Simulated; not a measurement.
Run report: Al15Ga16ReAs32, single-point calculation (part 1 of 2)

Al15Ga16ReAs32 (defect cell, 64 atoms in the cell), computed with DFT PBE, scalar-relativistic, plane waves, PAW, spin-polarised.

The structure derives from a Materials Project entry.

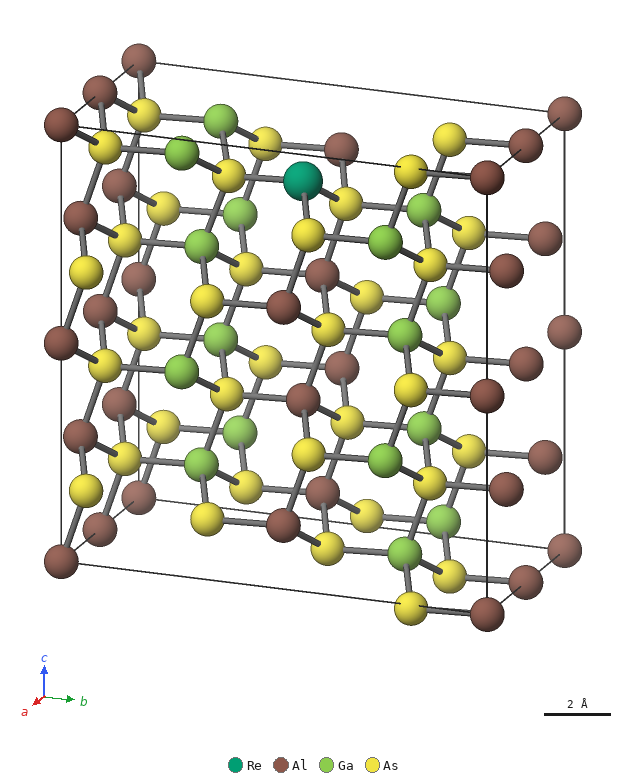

The structure (ball-and-stick view of the cell of the calculation, seen slightly off an axis). An atom can appear more than once, as a periodic image.

Input
```yaml
crystal:
  lattice:
    - [-8.022645, 0.0, 1.0e-06]
    - [2.005661, 1.157969, -13.091757]
    - [1.0e-06, -13.895629, 1.0e-06]
  atoms:
    - { symbol: Re, position: [0.6257208697, 0.4999187207, 0.8764616479] }
    - { symbol: Al, position: [0.1251178928, 0.4990000608, 0.8753177606] }
    - { symbol: Al, position: [0.3761725607, 0.4998916502, 0.6242696166] }
    - { symbol: Al, position: [0.2502487644, 0.0004621148, 0.7500590957] }
    - { symbol: Al, position: [0.8731758688, 0.4993753896, 0.6237271635] }
    - { symbol: Al, position: [0.7504885728, 0.0006330621, 0.7497197441] }
    - { symbol: Al, position: [0.1244646218, 0.5002609363, 0.3748175726] }
    - { symbol: Al, position: [0.0001812953, 0.0003023117, 0.4999216248] }
    - { symbol: Al, position: [0.6245860384, 0.5001705059, 0.3748491862] }
    - { symbol: Al, position: [0.4997669663, 0.0011344414, 0.5000083613] }
    - { symbol: Al, position: [0.8758526313, 0.4993508509, 0.1247289691] }
    - { symbol: Al, position: [0.749782619, -2.20351e-05, 0.2493905807] }
    - { symbol: Al, position: [0.3725362018, 0.5000720339, 0.1249460706] }
    - { symbol: Al, position: [0.2499288664, 0.0001744814, 0.2496921945] }
    - { symbol: Al, position: [0.4999530876, 0.0003349048, -0.0001286657] }
    - { symbol: Al, position: [-0.0001458014, 0.0006289905, -0.0003310447] }
    - { symbol: Ga, position: [0.8126966037, 0.2496876299, 0.9376636252] }
    - { symbol: Ga, position: [0.3130950759, 0.2500132245, 0.9377710178] }
    - { symbol: Ga, position: [0.5628962431, 0.2505676201, 0.6876279705] }
    - { symbol: Ga, position: [0.4380450296, 0.7495480379, 0.8126230903] }
    - { symbol: Ga, position: [0.0633508895, 0.2499781795, 0.6875961675] }
    - { symbol: Ga, position: [0.9367879882, 0.749902453, 0.8122297452] }
    - { symbol: Ga, position: [0.3124372092, 0.2497226887, 0.4373446113] }
    - { symbol: Ga, position: [0.1877257446, 0.7498139288, 0.5625217396] }
    - { symbol: Ga, position: [0.8127696122, 0.2491984548, 0.4370554561] }
    - { symbol: Ga, position: [0.6877673477, 0.7504626804, 0.5626292377] }
    - { symbol: Ga, position: [0.0627235061, 0.2494120356, 0.1876070698] }
    - { symbol: Ga, position: [0.9375598835, 0.7495565636, 0.3124781148] }
    - { symbol: Ga, position: [0.5627220363, 0.2497776662, 0.1878032787] }
    - { symbol: Ga, position: [0.437576504, 0.7501000617, 0.3125826825] }
    - { symbol: Ga, position: [0.6872772769, 0.7500675953, 0.061953924] }
    - { symbol: Ga, position: [0.187172997, 0.7501190905, 0.0622614601] }
    - { symbol: As, position: [0.9533565777, 0.8134559792, 0.9838936775] }
    - { symbol: As, position: [0.4532034031, 0.8132753224, 0.9840806098] }
    - { symbol: As, position: [0.7033404917, 0.8135128658, 0.7341231257] }
    - { symbol: As, position: [0.5801048646, 0.317851255, 0.8599098955] }
    - { symbol: As, position: [0.20395881, 0.8128290126, 0.7340087615] }
    - { symbol: As, position: [0.078823978, 0.3124411001, 0.8592257491] }
    - { symbol: As, position: [0.4537249662, 0.8138942666, 0.4843942566] }
    - { symbol: As, position: [0.3287379038, 0.313041894, 0.6088605947] }
    - { symbol: As, position: [0.9537159166, 0.813055786, 0.4840785917] }
    - { symbol: As, position: [0.8289222146, 0.3122408686, 0.6088116232] }
    - { symbol: As, position: [0.2033547117, 0.8129700382, 0.2339989711] }
    - { symbol: As, position: [0.0786425532, 0.3132084159, 0.3590182056] }
    - { symbol: As, position: [0.7033234346, 0.8126421642, 0.2341628986] }
    - { symbol: As, position: [0.5786007972, 0.3130489209, 0.3593744743] }
    - { symbol: As, position: [0.8287565292, 0.3124955119, 0.1094904725] }
    - { symbol: As, position: [0.3285895393, 0.3129367276, 0.1096146093] }
    - { symbol: As, position: [0.7646433481, 0.0614258368, 0.9212232505] }
    - { symbol: As, position: [0.2656148043, 0.0617260078, 0.9216000967] }
    - { symbol: As, position: [0.5155164752, 0.0623164516, 0.6719870828] }
    - { symbol: As, position: [0.3971480369, 0.5597530021, 0.7984288049] }
    - { symbol: As, position: [0.0160556925, 0.0618703056, 0.6715107238] }
    - { symbol: As, position: [0.8834486211, 0.5597059996, 0.797827384] }
    - { symbol: As, position: [0.2650793764, 0.0617931206, 0.4212589771] }
    - { symbol: As, position: [0.140187546, 0.5617729832, 0.5471224726] }
    - { symbol: As, position: [0.765262686, 0.0611621262, 0.4212211927] }
    - { symbol: As, position: [0.640375719, 0.562395705, 0.5460837913] }
    - { symbol: As, position: [0.0152613011, 0.0614310353, 0.171354507] }
    - { symbol: As, position: [0.8893640256, 0.5615345907, 0.2965012916] }
    - { symbol: As, position: [0.5152669732, 0.0617539686, 0.1714798903] }
    - { symbol: As, position: [0.3905689002, 0.5620684575, 0.296918274] }
    - { symbol: As, position: [0.6391060831, 0.5603728044, 0.0442758229] }
    - { symbol: As, position: [0.1396525899, 0.5619288638, 0.0462469351] }
magnetization:
  spin_polarized: true
basis:
  ecutwfc: 420
  fft_grid_basis: typed
kpoints:
  mp_grid: { grid: [2, 1, 1] }
hamiltonian:
  xc: pbe
  pseudopotentials: { kind: paw }
scf:
  occupations: { method: gaussian, width: 0.05 }
  n_extra_bands: 23
output:
  forces: true
  stress: false
  eigenvalues: true
  bader: false
  write_density: false
  volumetric_format: npy
  populations: true
  band_densities:
    - { e_range: [-0.8, -0.19] }
    - { e_range: [0.19, 0.8] }
    - { e_range: [0.17, 0.3] }
    - { e_range: [-0.48, -0.17] }
  dos:
    e_range: [-30, 8]
    de: 0.02
    method: { smearing: { sigma: 0.03, scheme: gaussian } }
    projected: { site_lists: { Al: [Al], As: [As], Ga: [Ga], Re: [Re] } }
checkpoint:
  read: start.run
  write: ck
  compress: false
  write_wavefunctions: false
  write_every: 100000
```

Launch command:
```bash
dft run input.yaml --threads 8 --pin off --max-ram 16384MiB --backend cpu --events-out ev --progress --plain --runs-dir out
```

Output
```
Warning: checkpoint.read: spin seed differs: saved 010b14e56e32…, current ec00cef56297…; the loaded state replaces the seed-built initial guess (but the starting_ns of a DFT+U solve that opens without the state's occupation matrices), so the run may converge into the producing seed's basin, or, where the symmetry group that follows from this deck's starting moments and starting_ns does not hold the saved magnetisation, lose that magnetisation at its first build. Where atoms have moved since the state was saved, this difference can also decide whether moments are moved with them. A self-consistent run of this deck without the state starts from its starting moments and, under a DFT+U term, its starting_ns
scf.n_extra_bands = 23 over 374 filled bands (N_el = 748.0): the run solves 397 bands
Engine: dft, aarch64-unknown-linux-gnu
Pseudopotentials: kind: paw
Pseudopotential: Re, paw, valence charge 15, recommended cutoff 420 eV (normal), Re.paw
Pseudopotential: Al, paw, valence charge 3, recommended cutoff 420 eV (normal), Al.paw
Pseudopotential: Ga, paw, valence charge 13, recommended cutoff 420 eV (normal), Ga.paw
Pseudopotential: As, paw, valence charge 15, recommended cutoff 420 eV (normal), As.paw
Functional definition: PBE
  parameter kappa = 0.804
  parameter beta = 0.06672455060314922
  exchange = pbe_x(kappa = kappa, mu = beta*pi^2/3)
  correlation = pbe_c(beta = beta)
Crystal: 64 atoms, lattice volume = 1459.465 Å³
Basis set: ecut = 420 eV, 28541 PW (Γ), exchange–correlation on 108×180×192 points (8 copies of the dense FFT grid, shifted against one another)
Bands: 397, of which v1, the nominal top of the filled ones, is band 374 counted from 1 (373 counted from 0)
Symmetry: 1 space group operations
Space group: P1 (ITA 1), of the structure as read, at distance tolerance 1.1e-4 Å
k-points: 2
Non-local potential: Re, projectors of the file, l = 0: 3, l = 1: 2, l = 2: 2, l = 3: 1
Non-local potential: Al, projectors of the file, l = 0: 2, l = 1: 2, l = 2: 1
Non-local potential: Ga, projectors of the file, l = 0: 2, l = 1: 2, l = 2: 3, l = 3: 1
Non-local potential: As, projectors of the file, l = 0: 2, l = 1: 2, l = 2: 3, l = 3: 1
PAW form: soft (Blöchl's): semilocal exchange-correlation on the pseudo side does not see the compensation charge
PAW one-centre angular grid: Re, 590 points (default); XC on 64 Gauss nodes
PAW one-centre angular grid: Al, 110 points (default); XC on 64 Gauss nodes
PAW one-centre angular grid: Ga, 590 points (default); XC on 64 Gauss nodes
PAW one-centre angular grid: As, 590 points (default); XC on 64 Gauss nodes
Initial density: read from a saved state, or passed on in memory by an earlier SCF of this step, an earlier step, the calling program or the single point that the run made first
Stability of the state it starts from, as read at its close in the collinear treatment: not read negative (Ritz values of 1 − χ₀K, real part plus size of imaginary part, from 0.90 to 0.93, by its mixing steps under no symmetry); its run was given moments
Initial wavefunctions: pseudopotential atomic-orbital guess
Functional: x = pbe(κ = 0.804, μ = 0.2195149727645171), c = pbe(β = 0.06672455060314922)
iter 1 solved again at ethr=6.65e-8 eV; its pass at ethr=3.10e-3 eV (dr2=4.98e-4 eV) is discarded
SCF iter   1: F=—  HF=-234876.888200 eV  |F-HF|=—  |Δ(HF+E_count)|=         —  Δρ=3.22e-7 (↑3.20e-7 ↓3.22e-7)  dr2=9.75e-9  dr2_m=8.50e-13  M=-0.000 μB ∫|m|=0.000 μB  β_m=0.30  ethr=6.65e-8  ⟨swp⟩=3.0  Hψ=10154  notcnv=0
eigensolver tolerance schedule: the retry pair's looser diagonalisation over-reported the residual by 51066.89 of it (diagonalisation noise at an unbounded share of the residual, at the tolerance the schedule requests for it); recorded, not acted on — ethr = c·dr2/N_el stays at c = 1.0e-1
preconditioner: auto → Resta (q_TF=auto, 2.441 Å⁻¹)  ε∞=4.4  [insulator: Δε(μ)=0.398 eV  Ē_g=10.840 eV  σ=0.050 eV  W_gap=1.00  n_scr=360 (ndim 8)  ℏωp=19.9 eV  f_vac=0.035  D(μ)=0.00/eV (n_scr^D=0)  ε∞_Penn≈4.4]
spin=Collinear: Resta preconditioning applied to the charge; magnetization (m = ρ↑ − ρ↓) channel mixes plain (no charge-response kernel on spin).
SCF iter   2: F=—  HF=-234876.888478 eV  |F-HF|=—  |Δ(HF+E_count)|=   2.78e-4  Δρ=1.84e-7 (↑1.84e-7 ↓1.84e-7)  dr2=3.30e-9  dr2_m=5.39e-13  M=-0.000 μB ∫|m|=0.000 μB  β_m=0.38  ethr=1.30e-12  ⟨swp⟩=7.0  Hψ=7510  notcnv=0
SCF iter   3: F=-234876.888478 eV  HF=-234876.888478 eV  |F-HF|=2.39e-9  |Δ(HF+E_count)|=   2.21e-9  Δρ=1.29e-7 (↑1.28e-7 ↓1.29e-7)  dr2=1.73e-9  dr2_m=2.95e-13  M=-0.000 μB ∫|m|=0.000 μB  ethr=1.00e-12  ⟨swp⟩=1.0  Hψ=3986  notcnv=0
SCF 1 converged in 3 iterations: F = -234876.888478 eV  dr2 = 1.73e-9
  greatest PAW one-centre occupation: 0.999 electrons in one spin orbital (limit 2), on the Re atom at site 0 (counted from 0), in its partial waves of l = 0
NSCF: frozen V_eff on 2 k-points
SCF converged after 3 iterations
Magnetization: -0.0000 μB (374.0000 up, 374.0000 down)
Absolute magnetization: 0.0000 μB (∫|ρ↑−ρ↓|, with the PAW one-centre terms)
Spin contamination: 0.0000 ħ² per cell (⟨S²⟩ above its minimum at these occupations)
Per-site moments (μB) at R_I (Å): [(-8.299722744660804e-8, 0.9832598174486451), (3.016947483804411e-8, 1.0074891142249216), (1.5079310186427295e-8, 1.009057267348624), (-6.78930488534743e-10, 1.009740685665672), (7.13476276484597e-9, 1.0090532569402821), (3.7606529564030103e-10, 1.0089253921228332), (1.37322451624773e-9, 1.0101545378822316), (8.730537757132793e-11, 1.0104043883495588), (1.3057841057387203e-9, 1.009364528844563), (3.3733613210908875e-10, 1.01080641719984), (7.856777806974133e-9, 1.0090867557296317), (-4.2084717802092463e-10, 1.011048707169329), (-2.943818910267609e-8, 1.0089972080459877), (9.062234735994233e-12, 1.0103498882429975), (1.3619237877803035e-9, 1.0101878132039046), (6.251275155063891e-10, 1.0099185436003522), (2.7703375309732484e-8, 1.013352961764331), (-1.352599320458398e-8, 1.0136001273903292), (-6.462238359288328e-9, 1.0142831661546112), (9.652362716185265e-9, 1.0126238293231957), (4.6159701968880995e-10, 1.011819622779486), (7.476293386333123e-9, 1.013495813033076), (2.871383301798832e-10, 1.0123738117117036), (-1.2928324077641746e-9, 1.0118007707865593), (-5.482813446408554e-11, 1.0132906242961621), (-7.709929188925414e-10, 1.0118847656670935), (5.557019199844173e-10, 1.0124664329014355), (-8.075204044576697e-10, 1.0130766175048493), (-3.1716086692393716e-10, 1.0126046635924355), (-1.981377147720365e-11, 1.014379575849295), (-1.0561176129650083e-8, 1.013620524940023), (8.302573079795591e-10, 1.0129294623311544), (1.3229026808325955e-9, 1.0108006870917814), (-6.626651332138071e-11, 1.0101878132039046), (4.182828538589169e-9, 1.0105152159303197), (-5.079736745601064e-10, 0.9832598174486451), (2.0324604212984337e-9, 1.0118007707865593), (3.4539912753393645e-9, 1.0074891142249216), (-1.5734228789358284e-9, 1.0111656044286923), (1.8743243700798436e-10, 1.009057267348624), (1.910977612115956e-9, 1.0111982833042283), (-7.670649359246685e-10, 1.0106340175825843), (1.1551138122696094e-9, 1.010969863776227), (4.270721464749912e-10, 1.0101545378822316), (9.46340351978988e-10, 1.0116819713728704), (2.595262450792694e-10, 1.0105256371590186), (2.776511134207118e-9, 1.0090867557296317), (4.1607209816932606e-12, 1.0106408228405732), (1.2698903065314751e-8, 1.0089253921228332), (-7.710492235484697e-9, 1.009740685665672), (-1.1817233756697236e-9, 1.0112209093006939), (-2.655805700898911e-8, 0.9901386589237456), (8.245866117219314e-10, 1.0104043883495588), (3.970611066007137e-10, 0.9896892658777592), (5.618952038068501e-10, 1.0103498882429975), (3.0378575804899888e-9, 1.0127453836388627), (-5.746707426058274e-10, 1.011204612103208), (-5.879747789458844e-11, 1.0090532569402821), (-1.6404904010668323e-11, 1.0099185436003522), (1.3434897334388528e-9, 1.0099929075192664), (3.728060090004928e-10, 1.0103113016360907), (-7.135850849412232e-9, 1.0100817711515895), (8.07092766763286e-9, 0.9885108293578873), (7.509854038745016e-10, 1.00867833321694)]
Free energy (F): -234876.888478 eV
Harris-Foulkes:  -234876.888478 eV  (|F-HF|=2.39e-9)
Internal energy: -234876.888478 eV  (E = F + TS)
E sigma→0 (E₀):  -234876.888478 eV
Fermi energy:    8.041648 eV
--- Per-component energies (eV) ---
  E_band       = -9635.843387
  E_kinetic    = 6051.704620
  E_local      = -103771.108773  (includes V_loc(G=0)·N_el)
  E_nonlocal   = -14443.709658
  E_hartree    = 53056.351160
  E_xc         = -4637.977181
  E_vxc        = -4200.711741  (∫ρ·V_xc dr)
  E_paw        = -106237.709562  (= ΣΔE_a)
  E_vpaw       = 615.279607  (= ΣTr[D̂ρ^β])
  E_aug_tail   = -0.002008  (compensation charges beyond the density's cutoff)
  E_ewald      = -64894.437076
  E_smearing   = -0.000000  (= −TS)
  E_closure    = 0.000000  (closes the sum)
  Σ components = -234876.888478   (vs F -234876.888478, Δ=0.00e0)
--- Forces (eV/Å), atoms counted from 1 ---
  atom   1  Re    -0.00243438    -0.00116070    -0.00050677
  atom   2  Al    -0.00341184     0.00494319    -0.00054754
  atom   3  Al    -0.00044097     0.00170858    -0.00041140
  atom   4  Al    -0.00006788    -0.00055907     0.00165408
  atom   5  Al     0.00237240     0.00381098     0.00259914
  atom   6  Al    -0.00008609     0.00146929    -0.00003288
  atom   7  Al     0.00038112    -0.00181091     0.00127761
  atom   8  Al     0.00123268     0.00129519     0.00110896
  atom   9  Al     0.00087482    -0.00200352     0.00038556
  atom  10  Al    -0.00030574     0.00114257    -0.00018472
  atom  11  Al     0.00107332     0.00075212     0.00051002
  atom  12  Al    -0.00005886    -0.00057056     0.00046453
  atom  13  Al     0.00399347    -0.00162626     0.00258255
  atom  14  Al     0.00072070     0.00080399     0.00121286
  atom  15  Al     0.00104982    -0.00127037     0.00087868
  atom  16  Al     0.00138982    -0.00158020    -0.00065095
  atom  17  Ga     0.00794420     0.00201947    -0.00085209
  atom  18  Ga     0.00518149    -0.00222091    -0.00082956
  atom  19  Ga     0.00146395     0.00241395    -0.00013989
  atom  20  Ga     0.00194095     0.00028626     0.00731118
  atom  21  Ga    -0.00034409    -0.00229138     0.00017586
  atom  22  Ga     0.00493903     0.00047687    -0.00359546
  atom  23  Ga     0.00024657     0.00012227    -0.00057962
  atom  24  Ga     0.00060536    -0.00006296    -0.00276894
  atom  25  Ga    -0.00006177     0.00070158     0.00037625
  atom  26  Ga    -0.00120860    -0.00081984     0.00077681
  atom  27  Ga     0.00214401    -0.00201018    -0.00048589
  atom  28  Ga     0.00023802    -0.00117010    -0.00031080
  atom  29  Ga     0.00025295     0.00020224    -0.00201447
  atom  30  Ga    -0.00000780     0.00049416     0.00096872
  atom  31  Ga     0.00186055     0.00038401     0.00075697
  atom  32  Ga    -0.00048435    -0.00085756     0.00335594
  atom  33  As    -0.00102775     0.00241655     0.00042546
  atom  34  As    -0.00073768     0.00083430     0.00032461
  atom  35  As    -0.00231120     0.00110834     0.00166343
  atom  36  As    -0.00666893    -0.00071059     0.00138140
  atom  37  As    -0.00058172     0.00264304    -0.00102086
  atom  38  As    -0.00560084     0.00263654     0.00268201
  atom  39  As     0.00043040    -0.00156453    -0.00180580
  atom  40  As    -0.00052398     0.00042609     0.00027498
  atom  41  As    -0.00119235    -0.00159925    -0.00122097
  atom  42  As    -0.00156283     0.00185338    -0.00130390
  atom  43  As    -0.00099245    -0.00151783    -0.00117254
  atom  44  As    -0.00088227    -0.00139215    -0.00106910
  atom  45  As     0.00051156    -0.00203903    -0.00426027
  atom  46  As    -0.00071740    -0.00150720    -0.00098796
  atom  47  As    -0.00153073    -0.00215717     0.00172126
  atom  48  As    -0.00290249     0.00035998     0.00005956
  atom  49  As    -0.00238200     0.00138318     0.00148891
  atom  50  As    -0.00190168     0.00292001     0.00071084
  atom  51  As     0.00047452    -0.00124565     0.00233505
  atom  52  As    -0.00010252    -0.00030443    -0.00570981
  atom  53  As    -0.00067603    -0.00045981     0.00213463
  atom  54  As     0.00767624    -0.00198870     0.00001271
  atom  55  As    -0.00033332    -0.00144227     0.00017960
  atom  56  As     0.00119739     0.00178599    -0.00004135
```

Cost: the run behind this (64 atoms in its input, 3 SCF iterations) took 7.2 min (wall time) on 8 threads of Arm Neoverse V1, with a peak memory of 12 GiB. The host was shared, and the program was a development build.
